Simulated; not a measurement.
# LiZr3N2: a trial structure relaxed, part 2 of 3

Where does this trial cell of LiZr3N2 go when cell and atoms are let free?

DFT PBE, scalar-relativistic, plane waves, PAW.

**3. Coarse relaxation**

Contents of input.yaml:

```yaml
crystal:
  lattice:
    - [2.51438508, 1.4516809, 3.54912319]
    - [-2.51438508, 1.4516809, 3.54912319]
    - [0.0, -2.90336181, 3.54912319]
  atoms:
    - { symbol: Li, position: [0.0, 0.0, 0.0] }
    - { symbol: Zr, position: [0.0, 0.0, 0.5] }
    - { symbol: Zr, position: [0.5, 0.0, 0.0] }
    - { symbol: Zr, position: [0.0, 0.5, 0.0] }
    - { symbol: "N", position: [0.62896872, 0.62896872, 0.62896872] }
    - { symbol: "N", position: [0.37103128, 0.37103128, 0.37103128] }
basis:
  ecutwfc: 420
kpoints:
  mp_grid: { grid: [6, 6, 6] }
hamiltonian:
  xc: pbe
scf:
  occupations: { method: gaussian, width: 0.1 }
  lower_state_search: "off"
output:
  forces: true
  stress: true
  eigenvalues: true
relax:
  adjacent_minimum: "off"
  f_tol: 0.04
  max_steps: 70
  cell: { stress_tol: 0.4 }
```

On the command line:

```bash
$ dft run input.yaml --threads 1 --pin off --max-ram 2560MiB --backend cpu --events-out ev --progress --plain --runs-dir out
```

Log:

```text
Warning: RAYON_NUM_THREADS=1 ignored (pool sized by the plan → 1); use --threads N
Engine: dft, x86_64-unknown-linux-gnu
Pseudopotentials: kind: paw
Pseudopotential: Li, paw, valence charge 3, recommended cutoff 420 eV (normal), Li.paw
Pseudopotential: Zr, paw, valence charge 12, recommended cutoff 420 eV (normal), Zr.paw
Pseudopotential: N, paw, valence charge 5, recommended cutoff 420 eV (normal), N.paw
Functional definition: PBE
  parameter kappa = 0.804
  parameter beta = 0.06672455060314922
  exchange = pbe_x(kappa = kappa, mu = beta*pi^2/3)
  correlation = pbe_c(beta = beta)
Crystal: 6 atoms, lattice volume = 77.728 Å³
Basis set: ecut = 420 eV, 1541 PW (Γ), exchange–correlation on 64×64×64 points (8 copies of the dense FFT grid, shifted against one another)
Bands: 31, of which v1, the nominal top of the filled ones, is band 25 counted from 1 (24 counted from 0)
Symmetry: 12 space group operations
Space group: R-3m (ITA 166), of the structure as read, at distance tolerance 4.3e-5 Å
k-points: 32 of 216
Non-local potential: Li, projectors of the file, l = 0: 3, l = 1: 2, l = 2: 1
Non-local potential: Zr, projectors of the file, l = 0: 3, l = 1: 2, l = 2: 2, l = 3: 2
Non-local potential: N, projectors of the file, l = 0: 2, l = 1: 2, l = 2: 1
PAW form: soft (Blöchl's): semilocal exchange-correlation on the pseudo side does not see the compensation charge
PAW one-centre angular grid: Li, 110 points (default); XC on 64 Gauss nodes
PAW one-centre angular grid: Zr, 590 points (default); XC on 64 Gauss nodes
PAW one-centre angular grid: N, 110 points (default); XC on 64 Gauss nodes
Initial density: superposition of atomic densities (neutral atoms: chi_scale 0, normalization atom), corrected by the library's trained network
Initial wavefunctions: pseudopotential atomic-orbital guess
Functional: x = pbe(κ = 0.804, μ = 0.2195149727645171), c = pbe(β = 0.06672455060314922)
SCF iter   1: F=—  HF=-13515.983903 eV  |F-HF|=—  |Δ(HF+E_count)|=         —  Δρ=1.14e-2  dr2=1.23e-1  ethr=1.77e-3  ⟨swp⟩=5.2  Hψ=4139  notcnv=0
preconditioner: auto → Kerker (q_TF=auto, 2.526 Å⁻¹)  [metal: Δε(μ)=0.031 eV  Ē_g=6.317 eV  σ=0.100 eV  W_gap=0.17  n_scr=20 (ndim 8)  ℏωp=20.2 eV  f_vac=0.000  D(μ)=4.66/eV (n_scr^D=56)]
SCF iter   2: F=—  HF=-13515.960361 eV  |F-HF|=—  |Δ(HF+E_count)|=   2.35e-2  Δρ=6.68e-3  dr2=4.87e-2  ethr=2.52e-4  ⟨swp⟩=1.0  Hψ=1248  notcnv=0
SCF iter   3: F=—  HF=-13515.947113 eV  |F-HF|=—  |Δ(HF+E_count)|=   1.32e-2  Δρ=9.85e-4  dr2=1.02e-3  ethr=9.94e-5  ⟨swp⟩=3.0  Hψ=1796  notcnv=0
SCF iter   4: F=—  HF=-13515.946968 eV  |F-HF|=—  |Δ(HF+E_count)|=   1.45e-4  Δρ=2.91e-4  dr2=9.28e-5  ethr=2.09e-6  ⟨swp⟩=2.7  Hψ=1541  notcnv=0
SCF iter   5: F=—  HF=-13515.946942 eV  |F-HF|=—  |Δ(HF+E_count)|=   2.64e-5  Δρ=6.11e-5  dr2=3.20e-6  ethr=1.89e-7  ⟨swp⟩=2.2  Hψ=1390  notcnv=0  defer=29
SCF iter   6: F=-13515.946942 eV  HF=-13515.946942 eV  |F-HF|=8.21e-9  |Δ(HF+E_count)|=   2.93e-8  Δρ=1.04e-5  dr2=7.73e-8  ethr=2.04e-10  ⟨swp⟩=7.8  Hψ=4682  notcnv=0
SCF 1 converged in 6 iterations: F = -13515.946942 eV  dr2 = 7.73e-8
relax step   1: F+E_penalty+E_count = -13515.94694199 eV  Δ(F+E_penalty+E_count) = +0.000e0 eV  max|allowed force component| = 1.684e-1 eV/Å  Δτ_max = 0.0000 Å  P = +18.689 GPa  Ω = 77.728 Å³  (6 SCF iters, dr2 threshold 1.00e-7 eV, accepted)
Crystal: 6 atoms, lattice volume = 84.655 Å³
Basis set: ecut = 420 eV, 1649 PW (Γ), exchange–correlation on 64×64×64 points (8 copies of the dense FFT grid, shifted against one another)
Initial density: handed on by an earlier stage of this run
Initial wavefunctions: those handed on with the density
iter 1 solved again at ethr=2.03e-3 eV; its pass at ethr=3.10e-3 eV (dr2=9.95e-1 eV) is discarded
SCF iter   1: F=—  HF=-13517.108014 eV  |F-HF|=—  |Δ(HF+E_count)|=         —  Δρ=2.31e-2  dr2=1.00e0  ethr=2.03e-3  ⟨swp⟩=1.0  Hψ=5175  notcnv=0
preconditioner: auto → Kerker (q_TF=auto, 2.491 Å⁻¹)  [metal: Δε(μ)=0.015 eV  Ē_g=6.050 eV  σ=0.100 eV  W_gap=0.08  n_scr=20 (ndim 8)  ℏωp=19.4 eV  f_vac=0.000  D(μ)=2.96/eV (n_scr^D=20)]
SCF iter   2: F=—  HF=-13516.985471 eV  |F-HF|=—  |Δ(HF+E_count)|=   1.23e-1  Δρ=1.09e-2  dr2=2.62e-1  ethr=2.03e-3  ⟨swp⟩=1.0  Hψ=992  notcnv=0
SCF iter   3: F=—  HF=-13516.932880 eV  |F-HF|=—  |Δ(HF+E_count)|=   5.26e-2  Δρ=2.33e-3  dr2=5.82e-3  ethr=5.35e-4  ⟨swp⟩=2.1  Hψ=1302  notcnv=0  defer=8
SCF iter   4: F=—  HF=-13516.931665 eV  |F-HF|=—  |Δ(HF+E_count)|=   1.21e-3  Δρ=5.59e-4  dr2=3.96e-4  ethr=1.19e-5  ⟨swp⟩=2.0  Hψ=1450  notcnv=0  defer=9
SCF iter   5: F=—  HF=-13516.931685 eV  |F-HF|=—  |Δ(HF+E_count)|=   1.98e-5  Δρ=1.72e-4  dr2=2.56e-5  ethr=8.08e-7  ⟨swp⟩=2.1  Hψ=1307  notcnv=0  defer=9
SCF iter   6: F=—  HF=-13516.931689 eV  |F-HF|=—  |Δ(HF+E_count)|=   3.54e-6  Δρ=2.85e-5  dr2=9.66e-7  ethr=5.21e-8  ⟨swp⟩=2.0  Hψ=1268  notcnv=0  defer=9
SCF iter   7: F=-13516.931689 eV  HF=-13516.931689 eV  |F-HF|=2.94e-9  |Δ(HF+E_count)|=   7.11e-8  Δρ=6.65e-6  dr2=3.80e-8  ethr=1.22e-9  ⟨swp⟩=8.5  Hψ=3975  notcnv=0
SCF 2 converged in 7 iterations: F = -13516.931689 eV  dr2 = 3.80e-8
relax step   2: F+E_penalty+E_count = -13516.93168885 eV  Δ(F+E_penalty+E_count) = -9.847e-1 eV  max|allowed force component| = 8.284e-1 eV/Å  Δτ_max = 0.0142 Å  P = +5.828 GPa  Ω = 84.655 Å³  energy of the carried Pulay correction = -1.114e-2 eV  (7 SCF iters, dr2 threshold 6.00e-7 eV, accepted)
Crystal: 6 atoms, lattice volume = 89.712 Å³
Basis set: ecut = 420 eV, 1745 PW (Γ), exchange–correlation on 64×64×64 points (8 copies of the dense FFT grid, shifted against one another)
SCF iter   1: F=—  HF=-13518.151002 eV  |F-HF|=—  |Δ(HF+E_count)|=         —  Δρ=3.17e-2  dr2=1.54e0  ethr=3.10e-3  ⟨swp⟩=8.3  Hψ=4416  notcnv=0
preconditioner: auto → Kerker (q_TF=auto, 2.467 Å⁻¹)  [metal: Δε(μ)=0.037 eV  Ē_g=5.864 eV  σ=0.100 eV  W_gap=0.20  n_scr=20 (ndim 8)  ℏωp=18.8 eV  f_vac=0.000  D(μ)=3.11/eV (n_scr^D=20)]
SCF iter   2: F=—  HF=-13517.963186 eV  |F-HF|=—  |Δ(HF+E_count)|=   1.88e-1  Δρ=1.32e-2  dr2=3.03e-1  ethr=3.10e-3  ⟨swp⟩=1.3  Hψ=1266  notcnv=0  defer=1
SCF iter   3: F=—  HF=-13517.912169 eV  |F-HF|=—  |Δ(HF+E_count)|=   5.10e-2  Δρ=2.86e-3  dr2=7.78e-3  ethr=6.18e-4  ⟨swp⟩=2.1  Hψ=1339  notcnv=0  defer=29
SCF iter   4: F=—  HF=-13517.910233 eV  |F-HF|=—  |Δ(HF+E_count)|=   1.94e-3  Δρ=6.29e-4  dr2=6.30e-4  ethr=1.59e-5  ⟨swp⟩=2.0  Hψ=1705  notcnv=0  defer=32
SCF iter   5: F=—  HF=-13517.910132 eV  |F-HF|=—  |Δ(HF+E_count)|=   1.02e-4  Δρ=2.19e-4  dr2=4.20e-5  ethr=1.28e-6  ⟨swp⟩=2.2  Hψ=1546  notcnv=0  defer=32
SCF iter   6: F=—  HF=-13517.910103 eV  |F-HF|=—  |Δ(HF+E_count)|=   2.92e-5  Δρ=4.93e-5  dr2=2.59e-6  ethr=8.58e-8  ⟨swp⟩=2.3  Hψ=1573  notcnv=0  defer=38
SCF iter   7: F=-13517.910103 eV  HF=-13517.910103 eV  |F-HF|=1.09e-8  |Δ(HF+E_count)|=   3.55e-7  Δρ=1.06e-5  dr2=1.37e-7  ethr=1.22e-9  ⟨swp⟩=9.0  Hψ=4656  notcnv=0
SCF 3 converged in 7 iterations: F = -13517.910103 eV  dr2 = 1.37e-7
relax step   3: F+E_penalty+E_count = -13517.91010290 eV  Δ(F+E_penalty+E_count) = -9.784e-1 eV  max|allowed force component| = 1.301e0 eV/Å  Δτ_max = 0.1578 Å  P = +0.466 GPa  Ω = 89.712 Å³  energy of the carried Pulay correction = -1.870e-2 eV  (7 SCF iters, dr2 threshold 6.00e-7 eV, accepted)
[... from here on, the SCF cycles and remarks between the steps are left out ...]
relax step   4: F+E_penalty+E_count = -13518.96643949 eV  Δ(F+E_penalty+E_count) = -1.056e0 eV  max|allowed force component| = 1.451e0 eV/Å  Δτ_max = 0.1927 Å  P = +0.890 GPa  Ω = 93.254 Å³  energy of the carried Pulay correction = -2.373e-2 eV  (7 SCF iters, dr2 threshold 6.00e-7 eV, accepted)
relax step   5: F+E_penalty+E_count = -13519.80032810 eV  Δ(F+E_penalty+E_count) = -8.339e-1 eV  max|allowed force component| = 1.080e0 eV/Å  Δτ_max = 0.1957 Å  P = +5.434 GPa  Ω = 95.635 Å³  energy of the carried Pulay correction = -2.699e-2 eV  (7 SCF iters, dr2 threshold 6.00e-7 eV, accepted)
relax step   6: F+E_penalty+E_count = -13520.51268882 eV  Δ(F+E_penalty+E_count) = -7.124e-1 eV  max|allowed force component| = 7.912e-1 eV/Å  Δτ_max = 0.1919 Å  P = +7.857 GPa  Ω = 99.736 Å³  energy of the carried Pulay correction = -3.242e-2 eV  (7 SCF iters, dr2 threshold 6.00e-7 eV, accepted)
relax step   7: F+E_penalty+E_count = -13521.19110794 eV  Δ(F+E_penalty+E_count) = -6.784e-1 eV  max|allowed force component| = 9.094e-1 eV/Å  Δτ_max = 0.1902 Å  P = +5.113 GPa  Ω = 106.178 Å³  energy of the carried Pulay correction = -4.045e-2 eV  (7 SCF iters, dr2 threshold 6.00e-7 eV, accepted)
relax step   8: F+E_penalty+E_count = -13521.63219795 eV  Δ(F+E_penalty+E_count) = -4.411e-1 eV  max|allowed force component| = 6.600e-1 eV/Å  Δτ_max = 0.1951 Å  P = +2.624 GPa  Ω = 112.525 Å³  energy of the carried Pulay correction = -4.786e-2 eV  (7 SCF iters, dr2 threshold 6.00e-7 eV, accepted)
relax step   9: F+E_penalty+E_count = -13521.86121304 eV  Δ(F+E_penalty+E_count) = -2.290e-1 eV  max|allowed force component| = 3.357e-1 eV/Å  Δτ_max = 0.1921 Å  P = +0.957 GPa  Ω = 118.377 Å³  energy of the carried Pulay correction = -5.427e-2 eV  (7 SCF iters, dr2 threshold 6.00e-7 eV, accepted)
relax step  10: F+E_penalty+E_count = -13521.93457596 eV  Δ(F+E_penalty+E_count) = -7.336e-2 eV  max|allowed force component| = 1.295e-1 eV/Å  Δτ_max = 0.1768 Å  P = -0.564 GPa  Ω = 123.560 Å³  energy of the carried Pulay correction = -5.965e-2 eV  (7 SCF iters, dr2 threshold 6.00e-7 eV, accepted)
relax step  11: F+E_penalty+E_count = -13521.93933762 eV  Δ(F+E_penalty+E_count) = -4.762e-3 eV  max|allowed force component| = 3.125e-3 eV/Å  Δτ_max = 0.0475 Å  P = -0.005 GPa  Ω = 123.968 Å³  energy of the carried Pulay correction = -6.006e-2 eV  (6 SCF iters, dr2 threshold 6.00e-7 eV, accepted)
relax step  12: F+E_penalty+E_count = -13523.51866242 eV  Δ(F+E_penalty+E_count) = -1.579e0 eV  max|allowed force component| = 1.684e-1 eV/Å  Δτ_max = 0.0000 Å  P = +9.566 GPa  Ω = 123.968 Å³  stress off target by 1.36e1 GPa  SCF on the basis re-selected at this cell (its energy is not comparable with the rows above)  (7 SCF iters)
relax step  13: F+E_penalty+E_count = -13524.00623570 eV  Δ(F+E_penalty+E_count) = -4.876e-1 eV  max|allowed force component| = 3.291e-1 eV/Å  Δτ_max = 0.0913 Å  P = +2.219 GPa  Ω = 132.503 Å³  energy of the carried Pulay correction = -1.254e-2 eV  (7 SCF iters, dr2 threshold 6.00e-7 eV, accepted)
relax step  14: F+E_penalty+E_count = -13524.07512765 eV  Δ(F+E_penalty+E_count) = -6.889e-2 eV  max|allowed force component| = 3.259e-1 eV/Å  Δτ_max = 0.1933 Å  P = +0.623 GPa  Ω = 137.652 Å³  energy of the carried Pulay correction = -2.329e-2 eV  (7 SCF iters, dr2 threshold 6.00e-7 eV, accepted)
relax step  15: F+E_penalty+E_count = -13524.09471553 eV  Δ(F+E_penalty+E_count) = -1.959e-2 eV  max|allowed force component| = 1.010e-1 eV/Å  Δτ_max = 0.0395 Å  P = -0.307 GPa  Ω = 140.547 Å³  energy of the carried Pulay correction = -2.980e-2 eV  (6 SCF iters, dr2 threshold 6.00e-7 eV, accepted)
relax step  16: F+E_penalty+E_count = -13524.09860122 eV  Δ(F+E_penalty+E_count) = -3.886e-3 eV  max|allowed force component| = 5.497e-3 eV/Å  Δτ_max = 0.0118 Å  P = +0.015 GPa  Ω = 139.894 Å³  energy of the carried Pulay correction = -2.830e-2 eV  (5 SCF iters, dr2 threshold 6.00e-7 eV, accepted)
iter 1 solved again at ethr=3.00e-7 eV; its pass at ethr=3.10e-3 eV (dr2=1.47e-4 eV) is discarded
SCF iter   1: F=—  HF=-13524.130008 eV  |F-HF|=—  |Δ(HF+E_count)|=         —  Δρ=5.96e-4  dr2=1.00e-4  ethr=3.00e-7  ⟨swp⟩=3.1  Hψ=6869  notcnv=0
preconditioner: auto → LDOS  [metal: Δε(μ)=0.006 eV  Ē_g=5.802 eV  σ=0.100 eV  W_gap=0.03  n_scr=26 (ndim 8)  ℏωp=15.1 eV  f_vac=0.056  D(μ)=6.82/eV (n_scr^D=62)  β→1.0]
SCF iter   2: F=—  HF=-13524.130663 eV  |F-HF|=—  |Δ(HF+E_count)|=   6.55e-4  Δρ=3.19e-4  dr2=1.42e-4  ethr=2.05e-7  ⟨swp⟩=2.0  Hψ=1355  notcnv=0
SCF iter   3: F=—  HF=-13524.130632 eV  |F-HF|=—  |Δ(HF+E_count)|=   3.13e-5  Δρ=5.76e-5  dr2=2.32e-6  ethr=2.05e-7  ⟨swp⟩=2.0  Hψ=1320  notcnv=0
SCF iter   4: F=—  HF=-13524.130639 eV  |F-HF|=—  |Δ(HF+E_count)|=   7.49e-6  Δρ=5.93e-6  dr2=1.92e-8  ethr=4.74e-9  ⟨swp⟩=2.0  Hψ=1342  notcnv=0
SCF iter   5: F=-13524.130639 eV  HF=-13524.130639 eV  |F-HF|=4.97e-10  |Δ(HF+E_count)|=   3.80e-8  Δρ=9.17e-7  dr2=1.13e-9  ethr=7.84e-12  ⟨swp⟩=5.5  Hψ=3854  notcnv=0
SCF 17 converged in 5 iterations: F = -13524.130639 eV  dr2 = 1.13e-9
relax step  17: F+E_penalty+E_count = -13524.13063939 eV  Δ(F+E_penalty+E_count) = -3.204e-2 eV  max|allowed force component| = 8.811e-3 eV/Å  Δτ_max = 0.0000 Å  P = +0.057 GPa  Ω = 139.894 Å³  stress off target by 1.21e-1 GPa  SCF on the basis re-selected at this cell (its energy is not comparable with the rows above)  (5 SCF iters)
basis re-selected at this cell: Δ(F+E_penalty+E_count) = -3.204e-2 eV, ΔP = +0.042 GPa vs the last step (what re-selecting the basis moved, of the pressure what is left beyond the Pulay correction that the steps carried, after the strain that the cell walked since its last selection, with what the two solves' SCF thresholds leave and, on support functions, any second-order correction that the steps lacked; it is no measure of the basis error at this ecutwfc). This SCF's stress stands 1.21e-1 GPa from its target on what of the cell is left free (relax.cell.stress_tol is 4.00e-1 GPa) and its largest allowed force component is 8.81e-3 eV/Å (relax.f_tol is 4.00e-2 eV/Å): within both
SCF converged after 5 iterations
Free energy (F): -13524.130639 eV
Harris-Foulkes:  -13524.130639 eV  (|F-HF|=4.97e-10)
Internal energy: -13524.096523 eV  (E = F + TS)
E sigma→0 (E₀):  -13524.113581 eV
Entropy (-TS):   -0.034116 eV (-5.686 meV/atom)
Fermi energy:    7.174902 eV
--- Per-component energies (eV) ---
  E_band       = -643.366776
  E_kinetic    = 1276.722822
  E_local      = -3991.581307  (includes V_loc(G=0)·N_el)
  E_nonlocal   = 297.137920
  E_hartree    = 1399.107410
  E_xc         = -611.899927
  E_vxc        = -733.779851  (∫ρ·V_xc dr)
  E_paw        = -9136.246637  (= ΣΔE_a)
  E_vpaw       = -290.082152  (= ΣTr[D̂ρ^β])
  E_aug_tail   = 0.000255  (compensation charges beyond the density's cutoff)
  E_ewald      = -2757.337060
  E_smearing   = -0.034116  (= −TS)
  E_closure    = -0.000000  (closes the sum)
  Σ components = -13524.130639   (vs F -13524.130639, Δ=0.00e0)
--- Forces (eV/Å), atoms counted from 1 ---
  atom   1  Li     0.00000000     0.00000000     0.00000000
  atom   2  Zr     0.00000000    -0.00000000    -0.00000000
  atom   3  Zr    -0.00000000    -0.00000000     0.00000000
  atom   4  Zr     0.00000000    -0.00000000     0.00000000
  atom   5  N      0.00000000    -0.00000000     0.00881121
  atom   6  N      0.00000000     0.00000000    -0.00881121
  max |Σ_I F_I| component: 1.73e-18 eV/Å
--- Stress (GPa, compression-positive) ---
        0.121423      -0.000000       0.000000
       -0.000000       0.121423       0.000000
        0.000000       0.000000      -0.072547
  P = ⅓ Tr σ = 0.0568 GPa (0.568 kbar)
--- Band table (eV; the first three rows and the last of 32) ---
  k-point 0: bands = ["-42.4122", "-42.3769", "-42.3769", "-38.1798", "-20.8530", "-20.5579", "-20.5579", "-20.4405", "-20.4133", "-20.4133", "-20.3583", "-20.3433", "-20.3433", "-7.5876", "-5.5892", "1.8746", "1.8746", "2.6712", "4.0276", "4.4240", "5.1114", "5.1114", "6.2772", "6.2772", "7.2740", "7.2740", "7.6188", "8.7162", "8.7162", "9.1083", "9.1083"]
  k-point 1: bands = ["-42.4100", "-42.3789", "-42.3769", "-38.1803", "-20.8269", "-20.5555", "-20.5483", "-20.4448", "-20.4141", "-20.4126", "-20.3710", "-20.3618", "-20.3487", "-7.4838", "-5.7359", "1.9606", "2.0707", "2.7457", "3.9898", "4.4276", "4.8434", "4.8483", "6.3652", "6.3803", "7.2679", "7.4165", "7.6083", "8.2307", "8.5027", "9.1288", "9.2562"]
  k-point 2: bands = ["-42.4046", "-42.3839", "-42.3769", "-38.1812", "-20.7616", "-20.5499", "-20.5226", "-20.4599", "-20.4474", "-20.4156", "-20.4023", "-20.3706", "-20.3592", "-7.2063", "-6.0955", "2.1658", "2.5937", "2.9476", "3.7582", "4.0709", "4.3700", "4.8385", "6.1911", "6.6453", "7.1565", "7.4033", "7.6481", "7.9670", "8.4917", "9.1510", "9.2902"]
  k-point 31: bands = ["-42.3994", "-42.3820", "-42.3820", "-38.1855", "-20.8573", "-20.5598", "-20.5598", "-20.4841", "-20.4071", "-20.3533", "-20.3533", "-20.3433", "-20.3433", "-7.6529", "-5.5131", "1.8210", "1.8210", "2.7982", "4.1377", "4.9548", "4.9548", "5.1638", "5.1638", "6.5030", "7.9000", "8.0710", "8.0710", "8.4723", "8.4723", "9.4454", "9.4974"]
--- Relaxed structure (15 steps of the walk, 15 accepted, 2 SCFs on fresh bases) ---
  F+E_penalty+E_count = -13524.13063939 eV   max|allowed force component| = 8.811e-3 eV/Å   (the final SCF, on the basis selected at the relaxed cell)
  cell:  # Å, volume = 139.8936 Å³
    - [3.5630352327508974, 2.0571193492670443, 3.181024258525792]
    - [-3.5630352327508974, 2.0571193492670443, 3.181024258525792]
    - [-2.020721921954862e-33, -4.11423870301551, 3.181024255627725]
  atoms:
    - { symbol: Li, position: [-1.14047551951094e-18, -1.1404755195109401e-18, -1.1404755167121994e-18] }
    - { symbol: Zr, position: [0.0, 0.0, 0.5] }
    - { symbol: Zr, position: [0.5000000000000001, -2.7755575615628914e-17, 0.0] }
    - { symbol: Zr, position: [-2.7755575615628914e-17, 0.5000000000000001, 0.0] }
    - { symbol: N, position: [0.7990486158472376, 0.7990486158472376, 0.7990486158472377] }
    - { symbol: N, position: [0.2009513841527628, 0.2009513841527628, 0.20095138415276273] }
```

It took 3.6 min on 1 thread of Intel Xeon at 2.50GHz (Skylake/Cascade Lake), shared host; peak memory 0.48 GiB.

Step by step:

| step | energy from step 1 (eV/cell) | largest force component (eV/Å) | pressure (GPa) | volume (Å³) |
| --- | --- | --- | --- | --- |
| 1 | 0.0000 | 0.1684 | 18.69 | 77.73 |
| 2 | -0.9847 | 0.8284 | 5.83 | 84.66 |
| 3 | -1.9632 | 1.3014 | 0.47 | 89.71 |
| 4 | -3.0195 | 1.4513 | 0.89 | 93.25 |
| 5 | -3.8534 | 1.0799 | 5.43 | 95.63 |
| 6 | -4.5657 | 0.7912 | 7.86 | 99.74 |
| 7 | -5.2442 | 0.9094 | 5.11 | 106.18 |
| 8 | -5.6853 | 0.6600 | 2.62 | 112.52 |
| 9 | -5.9143 | 0.3357 | 0.96 | 118.38 |
| 10 | -5.9876 | 0.1295 | -0.56 | 123.56 |
| 11 | -5.9924 | 0.0031 | 0.00 | 123.97 |
| 12 | -7.5717 | 0.1684 | 9.57 | 123.97 |
| 13 | -8.0593 | 0.3291 | 2.22 | 132.50 |
| 14 | -8.1282 | 0.3259 | 0.62 | 137.65 |
| 15 | -8.1478 | 0.1010 | -0.31 | 140.55 |
| 16 | -8.1517 | 0.0055 | 0.01 | 139.89 |
| 17 | -8.1837 | 0.0088 | 0.06 | 139.89 |

Step 1 is the start. Steps 12, 17 each repeat the geometry before them on a plane-wave basis chosen anew, so the energy can jump there without any move.

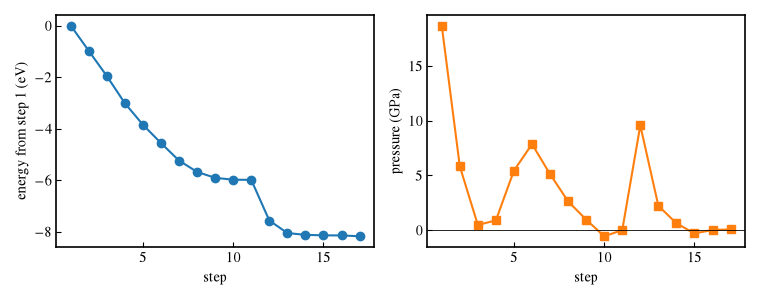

Energy and pressure along the relaxation.

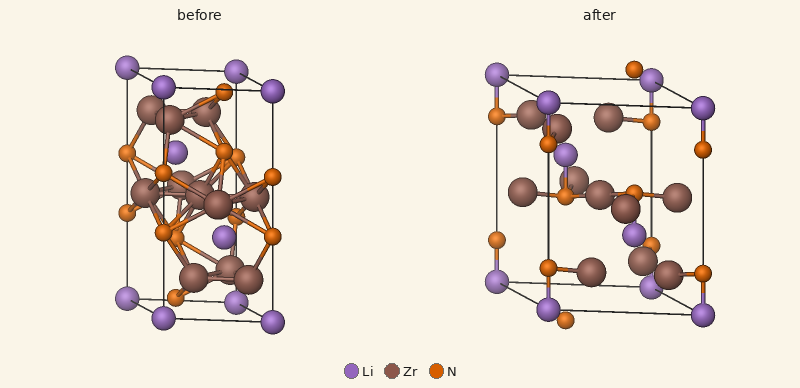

The structure before (left) and after (right) the relaxation, drawn at the same scale.

Lengths and angles in the start's conventional setting:

|  | before | after | change |
| --- | --- | --- | --- |
| a (Å) | 5.029 | 7.126 | +41.7 % |
| b (Å) | 5.029 | 7.126 | +41.7 % |
| c (Å) | 10.647 | 9.543 | -10.4 % |
| volume (Å³/atom) | 12.95 | 23.32 | +80.0 % |
| shortest distance (Å) | 2.293 | 1.918 | -16.4 % |
| space group (0.01 Å) | R-3m | R-3m | same |

Forces and stress were held to the start's 12 operations: a distortion of lower symmetry was not tested.

[end of part 2 of 3]
